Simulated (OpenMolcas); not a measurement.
# Multiconfigurational calculation for Ti³⁺

System: Ti³⁺, among 5 point charges of −2.6 e at 1.97 Å, trigonal bipyramid (D3h), axial distortion 1.11, whose field is part of the energies.
Method: state-averaged CASSCF, active space 1 electron in the shell 3d, basis ANO-RCC-VDZP, DKH2 scalar Hamiltonian, spin-orbit coupling by RASSI with atomic mean-field integrals (OpenMolcas).

The input:
```
&GATEWAY
Coord
1

Ti 0.0 0.0 0.0
Basis=ANO-RCC-VDZP
Group=NoSym
NoMove
AngMom=0.0 0.0 0.0
AMFI
XField
5 Angstrom 0
1.970000 0.000000 0.000000 -2.600000
-0.985000 1.706070 0.000000 -2.600000
-0.985000 -1.706070 0.000000 -2.600000
0.000000 0.000000 2.186700 -2.600000
0.000000 0.000000 -2.186700 -2.600000
&SEWARD
&RASSCF
FileOrb=start.orb
Symmetry=1
Spin=2
nActEl=1 0 0
Inactive=9
Ras2=5
CIRoot=5 5 1
SDav=5
CIMx=300
Iter=120 100
PrWF=0.3
OrbListing=Nothing
MaxOrb=0
>>> COPY $Project.JobIph JOB001
&RASSI
NrOfJobIphs=1 5
1 2 3 4 5
IphNames
JOB001
EJob
SpinOrbit
DIPRint=1.0
SOCoupling=1000.0
Subsets=2
Property=9
'ANGMOM' 1 'ANGMOM' 2 'ANGMOM' 3 'MLTPL  1' 1 'MLTPL  1' 2 'MLTPL  1' 3
'AMFI' 1 'AMFI' 2 'AMFI' 3
SOProperty=3
'ANGMOM' 1 'ANGMOM' 2 'ANGMOM' 3
```

The file start.orb holds starting orbitals from an earlier step. A driver script formed the levels outside the program, from RASSI's spin-orbit matrix and the active-space energies, averaged over the components of each term or state.

Hardware: 1 thread of Arm Neoverse V1, 24 GiB of memory available, shared host.

Launched with:
```bash
OMP_NUM_THREADS=1 MOLCAS_MEM=1689 MOLCAS_PROJECT=a pymolcas a.inp > a.log  # once for each step of the input, in one work folder
```

Output (extracts):
```
--- SEWARD ---
Basis set label: TI.ANO-RCC...5S4P2D1F.

      Electronic valence basis set:
      ------------------
      Associated Effective Charge  22.000000 au
      Associated Actual Charge     22.000000 au
      Nuclear Model: Point charge

      Shell  nPrim  nBasis  Cartesian Spherical Contaminant
         s      21       5        X
         p      15       4        X
         d      10       2                 X
         f       6       1                 X
                  Relativistic Douglas-Kroll-Hess integrals:
                    - DKH order of Hamiltonian: 2
                    - DKH order of Properties : 0
                  Atomic mean-field integrals
--- RASSCF ---
Wave function specifications:
      -----------------------------

      Number of closed shell electrons          18
      Number of electrons in active shells       1
      Max number of holes in RAS1 space          0
      Max nr of electrons in RAS3 space          0
      Number of inactive orbitals                9
      Number of active orbitals                  5
      Number of secondary orbitals              20
      Spin quantum number                      0.5
      State symmetry                             1
Orbital specifications:
      -----------------------

      Symmetry species                           1
                                                 a
      Frozen orbitals                            0
      Inactive orbitals                          9
      Active orbitals                            5
      RAS1 orbitals                              0
      RAS2 orbitals                              5
      RAS3 orbitals                              0
      Secondary orbitals                        20
      Deleted orbitals                           0
      Number of basis functions                 34
      Number of CSFs                             5
      Number of root(s) required                 5
      Iter CI   SX   CI       RASSCF       Energy    max ROT     max BLB   max BLB  Level Ln srch  Step   QN
          iter iter root      energy       change     param      element    value   shift minimum  type update
 Nr of preliminary CI iterations:   1
        1   1    9    0  -861.06944863    0.00E+00   1.97E-01*   8  21 1 -2.36E-01*  0.46   0.00    SX    NO
        2   1    9    0  -861.14667620   -7.72E-02*  4.52E-02    9  22 1  3.89E-02*  0.55   0.00    SX    NO
        3   1    8    0  -861.14940180   -2.73E-03*  1.53E-02    8  10 1 -6.86E-03*  0.55   0.00    SX    NO
        4   1    8    0  -861.14967684   -2.75E-04*  5.75E-03    8  10 1 -3.35E-03*  0.55   0.00    SX    NO
        5   1    7    0  -861.14971144   -3.46E-05*  3.45E-03    8  10 1 -1.64E-03*  0.55   1.61    LS   YES
        6   1    7    0  -861.14971722   -5.78E-06*  6.46E-04    7  14 1  6.20E-04*  0.55   1.01    QN   YES
        7   1    7    0  -861.14971795   -7.21E-07*  4.59E-04    7  14 1  2.62E-04*  0.55   1.71    LS   YES
        8   1    6    0  -861.14971810   -1.51E-07* -1.27E-04    6  16 1 -3.29E-05   0.55   1.00    QN   YES
        9   1    5    0  -861.14971811   -1.22E-08*  5.74E-05    7  17 1  1.77E-05   0.55   1.44    QN   YES
       10   1    4    0  -861.14971811   -1.57E-09  -3.41E-06    7  14 1 -2.44E-06   0.55   1.02    QN   YES
      Convergence after 10 iterations
       11   1    4    0  -861.14971811   -1.97E-11  -3.41E-06    8  10 1  1.30E-06   0.55   1.02    QN   YES
      Natural orbitals and occupation numbers for root  1
      sym 1:  -0.000000   0.000000   0.000000   1.000000   0.000000
      Natural orbitals and occupation numbers for root  2
      sym 1:   0.000000   1.000000   0.000000   0.000000   0.000000
      Natural orbitals and occupation numbers for root  3
      sym 1:   1.000000   0.000000   0.000000   0.000000  -0.000000
::    RASSCF root number  1 Total energy:   -861.15985615
::    RASSCF root number  2 Total energy:   -861.15985615
::    RASSCF root number  3 Total energy:   -861.15029002
::    RASSCF root number  4 Total energy:   -861.15029002
::    RASSCF root number  5 Total energy:   -861.12829822
--- RASSI ---
SPIN-FREE ENERGIES:
  (Shifted by EMIN (a.u.) =       -861.1598561509)

 SF State       Relative EMIN(au)   Rel lowest level(eV)    D:o, cm**(-1)      L_eff

     1             0.0000000000        0.0000000000              0.0000         2.0
     2             0.0000000000        0.0000000000              0.0000         2.0
     3             0.0095661351        0.2603077983           2099.5240         1.9
     4             0.0095661351        0.2603077983           2099.5240         1.9
     5             0.0315579324        0.8587350887           6926.1656         2.0
     Dipole printing threshold changed to   1.00000000E+00

++ Dipole transition strengths (spin-free states):
   -----------------------------------------------
     for osc. strength at least  1.00000000E+00

  ( Max oscillator strength is only    2.1528040509744191E-005 )
--
Eigenvalues of complex Hamiltonian:
   -----------------------------------
  (Shifted by EMIN (a.u.) =       -861.1598561509)

 SO State       Relative EMIN(au)   Rel lowest level(eV)    D:o, cm**(-1)     J-value

     1            -0.0003472748        0.0000000000              0.0000         1.9
     2            -0.0003472748        0.0000000000              0.0000         1.9
     3             0.0002779715        0.0170138179            137.2257         1.8
     4             0.0002779715        0.0170138179            137.2257         1.8
     5             0.0090132889        0.2547139149           2054.4063         1.2
     6             0.0090132889        0.2547139149           2054.4063         1.2
     7             0.0101662926        0.2860887433           2307.4613         1.1
     8             0.0101662926        0.2860887433           2307.4613         1.1
     9             0.0315799245        0.8687833504           7007.2103         2.1
    10             0.0315799245        0.8687833504           7007.2103         2.1
Weights of the five most important spin-orbit-free states for each spin-orbit state.

 SO State  Total energy (au)           Spin-free states, spin, and weights
 -------------------------------------------------------------------------------------------------------
    1        -0.000347       2 0.5  0.4997    1 0.5  0.4997    5 0.5  0.0007    3 0.5  0.0000    4 0.5  0.0000
    2        -0.000347       2 0.5  0.4997    1 0.5  0.4997    5 0.5  0.0007    3 0.5  0.0000    4 0.5  0.0000
    3         0.000278       2 0.5  0.4973    1 0.5  0.4973    4 0.5  0.0027    3 0.5  0.0027    5 0.5  0.0000
    4         0.000278       2 0.5  0.4973    1 0.5  0.4973    4 0.5  0.0027    3 0.5  0.0027    5 0.5  0.0000
    5         0.009013       3 0.5  0.4973    4 0.5  0.4973    1 0.5  0.0027    2 0.5  0.0027    5 0.5  0.0000
    6         0.009013       3 0.5  0.4973    4 0.5  0.4973    1 0.5  0.0027    2 0.5  0.0027    5 0.5  0.0000
    7         0.010166       4 0.5  0.5000    3 0.5  0.5000    5 0.5  0.0000    2 0.5  0.0000    1 0.5  0.0000
    8         0.010166       4 0.5  0.5000    3 0.5  0.5000    5 0.5  0.0000    2 0.5  0.0000    1 0.5  0.0000
    9         0.031580       5 0.5  0.9993    1 0.5  0.0003    2 0.5  0.0003    3 0.5  0.0000    4 0.5  0.0000
   10         0.031580       5 0.5  0.9993    1 0.5  0.0003    2 0.5  0.0003    3 0.5  0.0000    4 0.5  0.0000
 -------------------------------------------------------------------------------------------------------
```

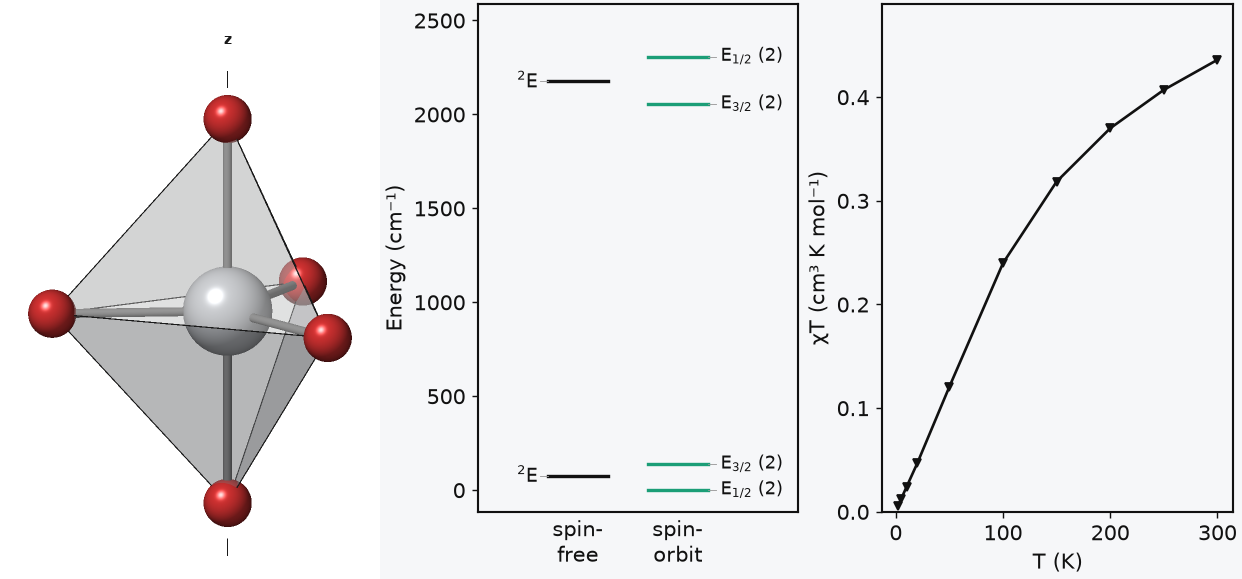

*Ti³⁺ (3d) among 5 point charges of −2.6 e at 1.97 Å, arranged as: trigonal bipyramid (D3h), axial distortion 1.11, with its levels and susceptibility. Labels give the representation in O, Td, D4 or D3 as the site allows (double group for half-integer spin) where it could be assigned and, in brackets, the degeneracy; spin-free states, where drawn, share the zero of the spin-orbit levels. Powder susceptibility by Van Vleck's formula.*

The ground level is E₁/₂, a Kramers doublet, 100 % from states of spin multiplicity 2. Its principal g values are all close to zero. The next level lies at 137 cm⁻¹ (E₃/₂). The lowest spin-free state is ²E, from the free-ion D term; of the same spin there follows at 2,100 cm⁻¹ (²E) above it. χT is 0.00557 cm³ K mol⁻¹ at 2 K and 0.436 at 300 K, an effective moment of 1.87 μB.

Summary:

| quantity | value |
| --- | --- |
| outcome | converged |
| energy of the lowest spin-free term | −861.15986 hartree |
| energy of the lowest spin-orbit level | −861.16020 hartree |
| largest spread among components of a term | 0.0 cm⁻¹ |
| wall time | 1.6 s |

Notes:

Caveats: point charges lack covalency, field too small at true ligand charges.
